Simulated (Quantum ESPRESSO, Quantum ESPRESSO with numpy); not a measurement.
## Al2O3: polar coupling, polarons and model mobilities

Estimate the carrier mobilities of Al2O3 from masses, dielectric constants, phonons and deformation potentials. The cell was relaxed beforehand at this level; its volume lies 1.4 % over that of the starting entry.

Main program and level: Quantum ESPRESSO 7.5; DFT PBEsol, scalar-relativistic, plane waves, GBRV ultrasoft pseudopotentials.

## Step 1: The starting structure

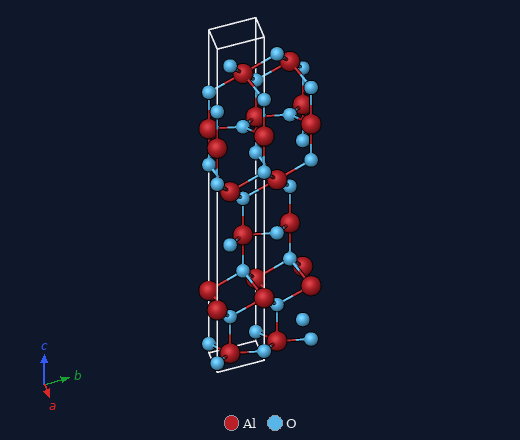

The starting structure, seen from a free direction (aluminium red, oxygen blue). 1×2×1 cells are drawn. This picture shows the conventional cell, with its axes. Bonds to atoms that aren't drawn are left out. Some periodic images of atoms are drawn too.

## Step 2: Ground state

The self-consistent density of the unstrained cell, on which its band runs build.

File scf.in:

```
&CONTROL
  calculation = 'scf'
  prefix      = 'x'
  outdir      = './tmp'
  pseudo_dir  = './pseudo'
  tprnfor     = .true.
  tstress     = .true.
/
&SYSTEM
  ibrav       = 0
  nat         = 5
  ntyp        = 2
  ecutwfc     = 45.0
  ecutrho     = 270.0
  occupations = 'fixed'
  nbnd        = 14
/
&ELECTRONS
  conv_thr         = 1.0d-12
  mixing_beta      = 0.7
  electron_maxstep = 100
/
ATOMIC_SPECIES
 Al     26.9815  Al.upf
 O      15.9990  O.upf
CELL_PARAMETERS angstrom
     1.510075589    0.871842548    5.778912514
    -1.510075589    0.871842548    5.778912514
     0.000000000   -1.743685096    5.778912514
ATOMIC_POSITIONS crystal
 Al     0.807071171   0.807071171   0.807071171
 Al     0.306718281   0.306718281   0.306718281
 O      0.971782199   0.971782199   0.971782199
 O      0.417903233   0.417903233   0.417903233
 O      0.193524096   0.193524096   0.193524096
K_POINTS automatic
 9 9 9 0 0 0
```

Launch:

```console
> OMP_NUM_THREADS=1 mpirun -n 4 pw.x -nk 4 -in scf.in > scf.out
```

The log of the run:

```text
Program PWSCF v.7.5

     This program is part of the open-source Quantum ESPRESSO suite
     for quantum simulation of materials; please cite
         "P. Giannozzi et al., J. Phys.:Condens. Matter 21 395502 (2009);
         "P. Giannozzi et al., J. Phys.:Condens. Matter 29 465901 (2017);
         "P. Giannozzi et al., J. Chem. Phys. 152 154105 (2020);
     in publications or presentations arising from this work. More details at

     Message from routine setup:
[...]
Total force =     0.000025     Total SCF correction =     0.000001

     Computing stress (Cartesian axis) and pressure

          total   stress  (Ry/bohr**3)                   (kbar)     P=       -0.20
[...]
0.00000000  -0.00000149   0.00000000            0.00       -0.22        0.00
   0.00000000   0.00000000  -0.00000115            0.00        0.00       -0.17

     Writing all to output data dir ./tmp/x.save/ :
     XML data file, charge density, pseudopotentials, collected wavefunctions

   JOB DONE.
[key lines of the parts left out:]
!    total energy              =    -110.66520203 Ry
convergence has been achieved in  14 iterations
```

Run time: 42 s. Hardware: 4 MPI ranks of Arm Neoverse V1, shared host; peak memory 0.1 GiB; 2.8 min of CPU time.

This step gave:

```yaml
free_energy: -1505.6768 eV
energy_per_atom: -301.1354 eV
volume_per_atom: 9.130 Å³
pressure: -0.02033 GPa
gap_on_the_ground_state_mesh: 4.050 eV
```

At this level the gap is 4.05 eV on the k-mesh of the self-consistent run, which can miss the band edges.

## Step 3: Effective masses

Central differences along 13 directions give the curvature at each extremum. Two step lengths are used, which the caption names.

File bands.in:

```
&CONTROL
  verbosity = 'high'
  calculation = 'bands'
  prefix      = 'x'
  outdir      = './tmp'
  pseudo_dir  = './pseudo'
/
&SYSTEM
  nbnd = 23
  ibrav       = 0
  nat         = 5
  ntyp        = 2
  ecutwfc     = 45.0
  ecutrho     = 270.0
  occupations = 'fixed'
/
&ELECTRONS
  diago_full_acc = .true.
  diago_thr_init = 1.0d-9
  conv_thr         = 1.0d-12
  mixing_beta      = 0.7
  electron_maxstep = 100
/
ATOMIC_SPECIES
 Al     26.9815  Al.upf
 O      15.9990  O.upf
CELL_PARAMETERS angstrom
     1.510075589    0.871842548    5.778912514
    -1.510075589    0.871842548    5.778912514
     0.000000000   -1.743685096    5.778912514
ATOMIC_POSITIONS crystal
 Al     0.807071171   0.807071171   0.807071171
 Al     0.306718281   0.306718281   0.306718281
 O      0.971782199   0.971782199   0.971782199
 O      0.417903233   0.417903233   0.417903233
 O      0.193524096   0.193524096   0.193524096
K_POINTS crystal
 159
   0.000000000  0.000000000  0.000000000 1
   0.001922688 -0.001922688  0.000000000 1
   0.001110064  0.001110064 -0.002220129 1
   0.007357940  0.007357940  0.007357940 1
   0.002144480 -0.000574612 -0.001569868 1
   0.000574612 -0.002144480  0.001569868 1
   0.006562395  0.003843304  0.005202849 1
  -0.003843304 -0.006562395 -0.005202849 1
      [... 151 more points cut here ...]
```

Launch:

```console
> OMP_NUM_THREADS=1 mpirun -n 4 pw.x -nk 4 -in bands.in > bands.out
```

The log of the run:

```text
[banner, memory and clock lines left out]
Program PWSCF v.7.5

     Atomic positions and unit cell read from directory:
     ./tmp/x.save/

     Message from routine setup:
     using ibrav=0 with symmetry is DISCOURAGED, use correct ibrav instead

     G-vector sticks info

     bravais-lattice index     =            0
     lattice parameter (alat)  =      11.4069  a.u.
     unit-cell volume          =     308.0567 (a.u.)^3
     number of atoms/cell      =            5
     number of atomic types    =            2
     number of electrons       =        24.00
[...]
k = 0.0000 0.0077-0.0000 (  1543 PWs)   bands (ev):

[...]
19.7058  21.0321  21.1300  21.1348  23.0880  23.3104  23.3105

          k =-0.0000-0.0000 0.0077 (  1547 PWs)   bands (ev):

[...]
19.7055  21.0386  21.1296  21.1296  23.0889  23.3103  23.3103

     [... levels at further points cut ...]
          k = 1.7179 0.5465-0.2185 (  1566 PWs)   bands (ev):

   -11.2723 -10.3037  -8.8420   1.4739   2.3691   2.9407   3.0953   3.6704
     5.1022   5.8932   6.3644   6.9984  14.2314  15.5672  17.4436  18.0349
    19.0193  19.9271  21.2819  21.6588  22.4724  22.9273  24.5680

     XML data file, pseudopotentials, collected wavefunctions
```

Wall time 38 s (4 MPI ranks); peak memory 0.09 GiB; 2.5 min of CPU time.

Numbers from this step:

| Quantity | Value |
| --- | --- |
| gap | 4.050 eV |
| least direct gap at the extrema | 4.050 eV |

Principal masses from central differences at 0.008 and 0.03 1/Å; none where several bands meet, where no mass tensor could be fitted or where the gap at the point is too small for a parabola; 0.04 and 0.08 1/Å away from Γ, extrapolated to zero step, since the plane-wave count jumps with k. Band extrema:

```tsv
band	point	k1	k2	k3	valleys in the zone	degeneracy	E - E_VBM (eV)	direct gap there (eV)	m1 (m_e)	m2 (m_e)	m3 (m_e)	DOS mass of one valley (m_e)	conductivity mass (m_e)	non-parabolicity (1/eV)
conduction	Γ	0	0	0	1	1	4.05	4.05	0.341	0.341	0.39	0.357	0.356	-
valence	Γ	0	0	0	1	1	0	4.05	0.369	1.63	1.63	0.994	0.762	-
valence	(-0.66,-0.5,-0.34)	0.3373	0.5	-0.3373	6	1	-0.5212	7.207	0.907	3.47	5.36	2.56	1.9	-
```

The refined gap is 4.050 eV, within a few meV of the value on the ground-state mesh.

## Step 4: Zone-centre phonons and dielectric response

The response to fields and displacements at Γ gives ε∞, the Born charges and the optical modes.

File ph.in:

```
phonons
&INPUTPH
  prefix = 'x'
  outdir = './tmp'
  fildyn = 'g.dyn'
  tr2_ph = 1.0d-16
  epsil  = .true.
/
0.000000000 0.000000000 0.000000000
```

scf.in is that of step 2.

Launch:

```console
> OMP_NUM_THREADS=1 mpirun -n 4 ph.x -nk 4 -in ph.in > ph.out
```

The log of the run:

```text
[banner, memory and clock lines left out]
Program PHONON v.7.5

     ./tmp/x.save/

     IMPORTANT: XC functional enforced from input :
     Exchange-correlation= PBESOL
                           (   1   4  10   8   0   0   0)
     Any further DFT definition will be discarded
     Please, verify this is what you really want

     G-vector sticks info

     Reading collected, re-writing distributed wavefunctions in ./tmp/

     Number and degeneracy of irreps per q-point
       N         xq(1)         xq(2)         xq(3)   N irreps
[...]
freq (   1-   2) =          1.2  [cm-1]   --> E    L_3        I+R
     freq (   3-   3) =         15.0  [cm-1]   --> A_1  L_1        I+R
     freq (   4-   5) =        223.9  [cm-1]   --> E    L_3        I+R
     freq (   6-   6) =        282.3  [cm-1]   --> A_1  L_1        I+R
     freq (   7-   8) =        404.9  [cm-1]   --> E    L_3        I+R
     freq (   9-  10) =        418.0  [cm-1]   --> E    L_3        I+R
     freq (  11-  11) =        430.7  [cm-1]   --> A_1  L_1        I+R
     freq (  12-  12) =        672.1  [cm-1]   --> A_1  L_1        I+R
     freq (  13-  13) =        682.9  [cm-1]   --> A_1  L_1        I+R
     freq (  14-  15) =        845.0  [cm-1]   --> E    L_3        I+R
```

It took 22 min on 4 MPI ranks; peak memory 0.21 GiB.

ε∞:

```
3.36 0.00 0.00
0.00 3.36 0.00
0.00 0.00 3.23
```

Born charge (rows field, columns displacement), before the sum rule (e), principal values of the symmetric part by kind of site:

```tsv
atom	atoms with these values	low	middle	high	mean
Al1	1	2.60	3.15	3.15	2.97
Al2	1	2.67	2.67	3.24	2.86
O3	1	-2.01	-2.01	-1.66	-1.89
O4	2	-2.10	-1.91	-1.91	-1.97
```

In full for Al1:

```
3.15 0.00 0.00
0.00 3.15 0.00
0.00 0.00 2.60
```

Normalised displacements of the dynamical-matrix file; no sum rule. The modes at Γ (shares of kinetic energy by element, %):

```tsv
mode	frequency (cm⁻¹)	symmetry	Al %	O %
1	1.2	E L_3 I+R	53	47
2	1.2	E L_3 I+R	53	47
3	15.0	A_1 L_1 I+R	53	47
4	223.9	E L_3 I+R	77	23
5	223.9	E L_3 I+R	77	23
6	282.3	A_1 L_1 I+R	42	58
7	404.9	E L_3 I+R	23	77
8	404.9	E L_3 I+R	23	77
9	418.0	E L_3 I+R	12	88
10	418.0	E L_3 I+R	12	88
11	430.7	A_1 L_1 I+R	66	34
12	672.1	A_1 L_1 I+R	37	63
13	682.9	A_1 L_1 I+R	2	98
14	845.0	E L_3 I+R	35	65
15	845.0	E L_3 I+R	35	65
```

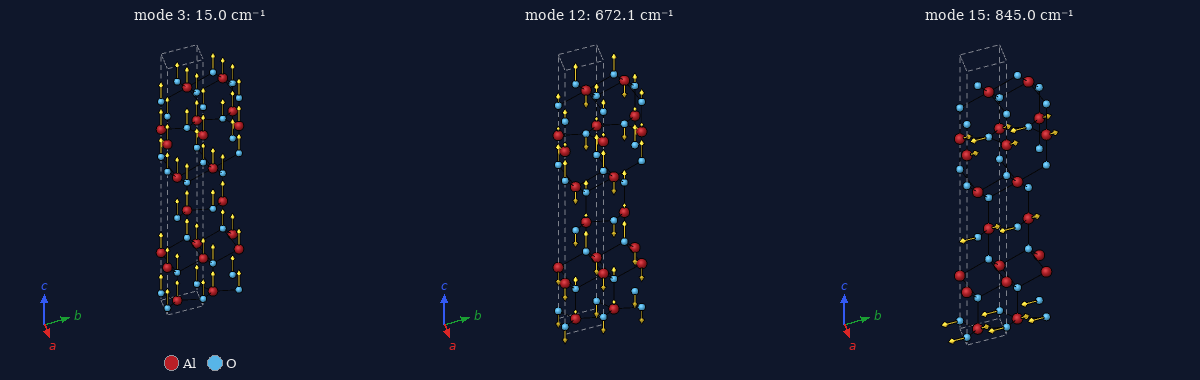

Displacement patterns of modes 3, 12 and 15 at Γ; arrows are exaggerated. Bonds to atoms that aren't drawn are left out. 1×2×1 conventional cells are drawn. Some periodic images of atoms are drawn too.

## Step 5: Modes, infrared intensities and the static constant

The dynamical matrix is diagonalised with the sum rule, and the modes' dipoles give the ionic part of the static constant.

File dynmat.in:

```
&INPUT
  fildyn = 'g.dyn'
  asr    = 'simple'
  fileig = 'dynmat.eig'
  lperm  = .true.
/
```

Launch:

```console
> dynmat.x -in dynmat.in > dynmat.out
```

The log of the run:

```text
[banner, memory and clock lines left out]
Program DYNMAT v.7.5

     Reading Dynamical Matrix from file g.dyn
     ...Force constants read
     ...epsilon and Z* read
     A direction for q was not specified:TO-LO splitting will be absent

     Polarizability (A^3 units)
     multiply by 0.564324 for Clausius-Mossotti correction
         8.576819   -0.000000   -0.000000
        -0.000000    8.576819    0.000000
        -0.000000    0.000000    8.087080

     IR activities are in (D/A)^2/amu units

# mode   [cm-1]    [THz]      IR
    1     -0.00   -0.0000    0.0000
[...]
freq (    7) =      12.137079 [THz] =     404.849391 [cm-1]
[...]
freq (    8) =      12.137079 [THz] =     404.849391 [cm-1]
[...]
freq (    9) =      12.531097 [THz] =     417.992405 [cm-1]
[...]
freq (   14) =      25.331437 [THz] =     844.965783 [cm-1]
[...]
freq (   15) =      25.331437 [THz] =     844.965783 [cm-1]
[...]
(  0.000839   0.000000    -0.030567   0.000000    -0.000000   0.000000   )
 (  0.000531   0.000000    -0.019356   0.000000     0.000000   0.000000   )
 **************************************************************************
```

Run time: 0.47 s. Hardware: 1 thread; peak memory 0.21 GiB.

Unit eigenvectors of the mass-weighted matrix after the sum rule; no LO-TO term. Modes at Γ, with each element's share of the kinetic energy:

```tsv
mode	frequency (cm⁻¹)	symmetry	Al %	O %
1	0.0	E L_3 I+R	53	47
2	0.0	E L_3 I+R	53	47
3	0.0	A_1 L_1 I+R	53	47
4	223.9	E L_3 I+R	77	23
5	223.9	E L_3 I+R	77	23
6	282.0	A_1 L_1 I+R	42	58
7	404.8	E L_3 I+R	23	77
8	404.8	E L_3 I+R	23	77
9	418.0	E L_3 I+R	12	88
10	418.0	E L_3 I+R	12	88
11	430.4	A_1 L_1 I+R	66	34
12	671.9	A_1 L_1 I+R	37	63
13	682.7	A_1 L_1 I+R	2	98
14	845.0	E L_3 I+R	35	65
15	845.0	E L_3 I+R	35	65
```

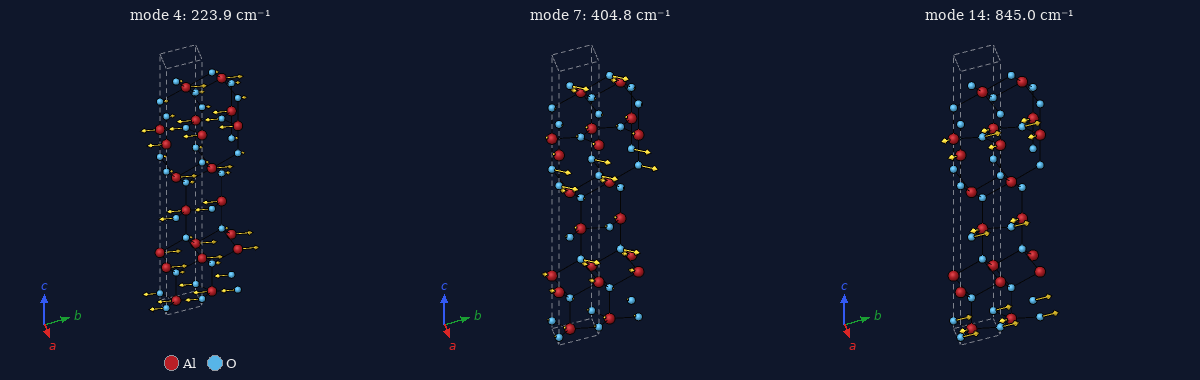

Displacement patterns of modes 4, 7 and 14 at Γ; arrows are exaggerated. Bonds to atoms that aren't drawn are left out. 1×2×1 conventional cells are drawn. Some periodic images of atoms are drawn too.

Each mode apart, no LO-TO term. Lines of the infrared spectrum (strongest = 100):

```tsv
position (cm⁻¹)	lines merged	label	IR intensity, relative
224	2	E L_3 I+R	4.4
282	1	A_1 L_1 I+R	95
405	2	E L_3 I+R	100
418	2	E L_3 I+R	44
430	1	A_1 L_1 I+R	5.1
672	1	A_1 L_1 I+R	16
683	1	A_1 L_1 I+R	0.2
845	2	E L_3 I+R	80
```

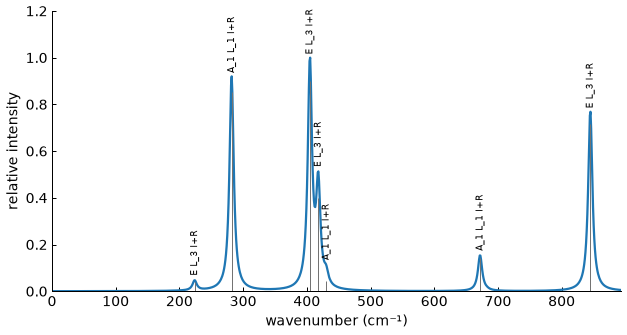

The infrared spectrum, broadened with Lorentzians of width 8 cm⁻¹; bars mark the lines.

ε₀ (ions relaxed, fixed cell):

```
10.08  0.00  0.00
 0.00 10.08  0.00
 0.00  0.00 19.13
```

## Step 6: Zone-centre modes with the field of longitudinal waves

File dynmat.in:

```
&INPUT
  fildyn = 'g.dyn'
  asr    = 'simple'
  fileig = 'dynmat.eig'
  q(1)   = 1.0
  q(2)   = 0.0
  q(3)   = 0.0
/
```

Launch:

```console
> dynmat.x -in dynmat.in > dynmat.out
```

The log of the run:

```text
[banner, memory and clock lines left out]
Program DYNMAT v.7.5

     Reading Dynamical Matrix from file g.dyn
     ...Force constants read
     ...epsilon and Z* read

     Polarizability (A^3 units)
     multiply by 0.564324 for Clausius-Mossotti correction
         8.576819   -0.000000   -0.000000
        -0.000000    8.576819    0.000000
        -0.000000    0.000000    8.087080

     IR activities are in (D/A)^2/amu units

# mode   [cm-1]    [THz]      IR
    1     -0.00   -0.0000    0.0000
    2     -0.00   -0.0000    0.0000
    3     -0.00   -0.0000    0.0000
[...]
freq (    6) =       8.452612 [THz] =     281.948781 [cm-1]
[...]
freq (    7) =      12.137079 [THz] =     404.849391 [cm-1]
[...]
freq (    8) =      12.407620 [THz] =     413.873640 [cm-1]
[...]
freq (   14) =      25.331437 [THz] =     844.965783 [cm-1]
[...]
freq (   15) =      29.182001 [THz] =     973.406791 [cm-1]
[...]
(  0.191468   0.000000     0.000000   0.000000     0.000000   0.000000   )
 (  0.201967   0.000000    -0.000000   0.000000    -0.000000   0.000000   )
 **************************************************************************
```

Run time: 0.46 s. Hardware: 1 thread; peak memory 0.21 GiB.

## Step 7: Zone-centre modes with the field of longitudinal waves

File dynmat.in:

```
&INPUT
  fildyn = 'g.dyn'
  asr    = 'simple'
  fileig = 'dynmat.eig'
  q(1)   = 0.0
  q(2)   = 0.0
  q(3)   = 1.0
/
```

Launch:

```console
> dynmat.x -in dynmat.in > dynmat.out
```

The log of the run:

```text
[banner, memory and clock lines left out]
Program DYNMAT v.7.5

     Reading Dynamical Matrix from file g.dyn
     ...Force constants read
     ...epsilon and Z* read

     Polarizability (A^3 units)
     multiply by 0.564324 for Clausius-Mossotti correction
         8.576819   -0.000000   -0.000000
        -0.000000    8.576819    0.000000
        -0.000000    0.000000    8.087080

     IR activities are in (D/A)^2/amu units

# mode   [cm-1]    [THz]      IR
    1     -0.00   -0.0000    0.0000
    2     -0.00   -0.0000    0.0000
    3     -0.00   -0.0000    0.0000
[...]
freq (    6) =      12.137079 [THz] =     404.849391 [cm-1]
[...]
freq (    7) =      12.137079 [THz] =     404.849391 [cm-1]
[...]
freq (    8) =      12.531097 [THz] =     417.992405 [cm-1]
[...]
freq (   14) =      25.331437 [THz] =     844.965783 [cm-1]
[...]
freq (   15) =      25.331437 [THz] =     844.965783 [cm-1]
[...]
(  0.008896   0.000000    -0.029256   0.000000    -0.000000   0.000000   )
 (  0.005633   0.000000    -0.018525   0.000000     0.000000   0.000000   )
 **************************************************************************
```

Elapsed: 0.47 s, on 1 thread; peak memory 0.21 GiB.

## Step 8: Polaron and mobility models

The masses and dielectric data now enter closed formulas: Feynman's polaron for polar coupling.

This step: DFT PBEsol, scalar-relativistic, plane waves, GBRV ultrasoft pseudopotentials (Quantum ESPRESSO with numpy post-processing).

This step gave:

```
electron hydrogenic level          : 28.2 meV, effective-mass donor or acceptor, conductivity mass and static constant
electron bohr radius               : 19.5 Å
hole hydrogenic level              : 60.5 meV, effective-mass donor or acceptor, conductivity mass and static constant
hole bohr radius                   : 9.09 Å
Fröhlich estimate of the gap shift : -409 meV, zero-point, weak-coupling estimate
Wannier exciton binding            : 300, 19.3 meV, with eps_inf and with eps_static
```

Isotropic Froehlich model, one effective LO mode; binding, v, w, mass and radius near 0 K, while the mobility takes v and w at 300 K. Polarons, by row:

```tsv
carrier	Froehlich alpha	alpha hw (meV)	Feynman binding energy (meV)	v	w	model mass v²/w² (band masses)	radius (Å)	Hellwarth mobility at 300 K (cm²/Vs)
electron	1.6	153	158	3.14	2.73	1.32	20.9	102
hole	2.68	256	267	3.32	2.56	1.68	9.47	21.6
```

Polar modes alone. The electron mobility, Hellwarth polaron by temperature:

```tsv
temperature (K)	electron mobility, Hellwarth polaron (cm²/Vs)
100	64200
150	2300
200	465
300	102
400	49.4
500	32.6
700	20.5
```

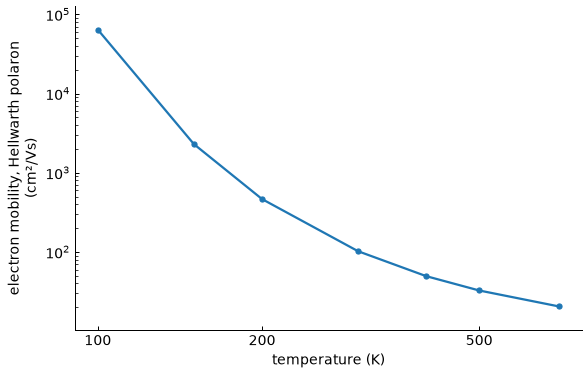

Electron mobility, Hellwarth polaron against temperature.

Polar modes alone. Table of hole mobility, Hellwarth polaron by temperature:

```tsv
temperature (K)	hole mobility, Hellwarth polaron (cm²/Vs)
100	13800
150	493
200	99.4
300	21.6
400	10.5
500	6.95
700	4.44
```

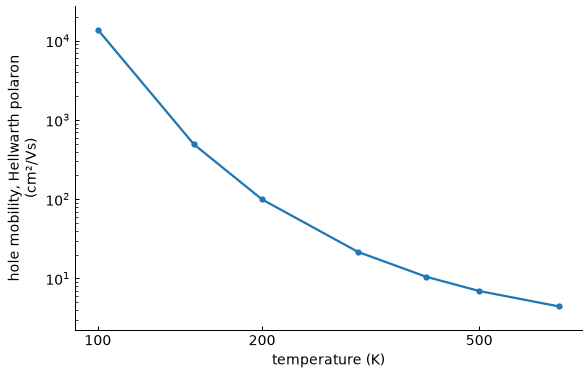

Hole mobility, Hellwarth polaron against temperature.

Formulas: α = (e²/4πε₀ħ)(1/ε∞ − 1/ε₀)√(m/2ħω) with the density-of-states mass of one valley; Feynman's variational v and w at temperature (Ōsaka), with Hellwarth's mobility on the conductivity mass; acoustic rate ∝ D² kT g(E)/C; Brooks–Herring impurities; elastic rates added at each energy, and the polar term solved with its in-scattering on Rode's ladder of energies E ± ħω; hydrogenic level 13.6 eV · m/ε₀² on the conductivity mass.

The models took:

| Quantity | Value |
| --- | --- |
| masses from | DFT PBEsol, scalar-relativistic, plane waves, GBRV ultrasoft pseudopotentials  |
| coupling from | DFT PBEsol, scalar-relativistic, plane waves, GBRV ultrasoft pseudopotentials  |
| ε∞ | 3.316  |
| ε static | 13.1  |
| LO energy | 95.66 meV, effective (Hellwarth-Biaggio B) |
| electron DOS mass | 0.357 m_e, one valley and band |
| electron conductivity mass | 0.356 m_e |
| electron valleys or bands | 1  |
| hole DOS mass | 0.994 m_e, one valley and band |
| hole conductivity mass | 0.762 m_e |
| hole valleys or bands | 1  |

## Step 9: What came out

```json
{
 "electron polaron": "α = 1.6, binding 158 meV, Hellwarth mobility (polar modes) 102 cm²/Vs at 300 K",
 "hole polaron": "α = 2.68, binding 267 meV, Hellwarth mobility (polar modes) 21.6 cm²/Vs at 300 K",
 "electron hydrogenic level": "28.2 meV, effective-mass donor or acceptor, conductivity mass and static constant",
 "electron bohr radius": "19.5 Å",
 "hole hydrogenic level": "60.5 meV, effective-mass donor or acceptor, conductivity mass and static constant",
 "hole bohr radius": "9.09 Å",
 "Fröhlich estimate of the gap shift": "-409 meV, zero-point, weak-coupling estimate",
 "Wannier exciton binding": "300, 19.3 meV, with eps_inf and with eps_static"
}
```

Both carriers couple with intermediate strength, and form large polarons of raised mass. No relaxation-time mobility is given for the electron: no elastic constants were obtained for the acoustic part. No relaxation-time mobility is given for the hole: no elastic constants were obtained for the acoustic part. The continuum model cannot tell whether a carrier traps itself on a few atoms, as holes do in many halides and oxides. The masses differ strongly by direction, which one averaged mobility hides. These are closed-form models on parabolic, isotropic bands, good for trends. They leave out intervalley, optical deformation and piezoelectric scattering, so where polar coupling is weak the mobilities can be several times too high, for holes up to ten times. Semilocal functionals usually give gaps that are too small, and light masses that are too light along with them.

[Launcher and loader lines and one remark on files are left out of these logs.]

[Logs are printed without paths, hosts, clocks, repeated set-up lines and the standing remarks that a program may print on its own settings, such as how far it seeks lower states.]

[Hosts, paths, dates, database ids (printed as entryN), source tags and the programs' standing remarks are cut or masked in the printed files.]
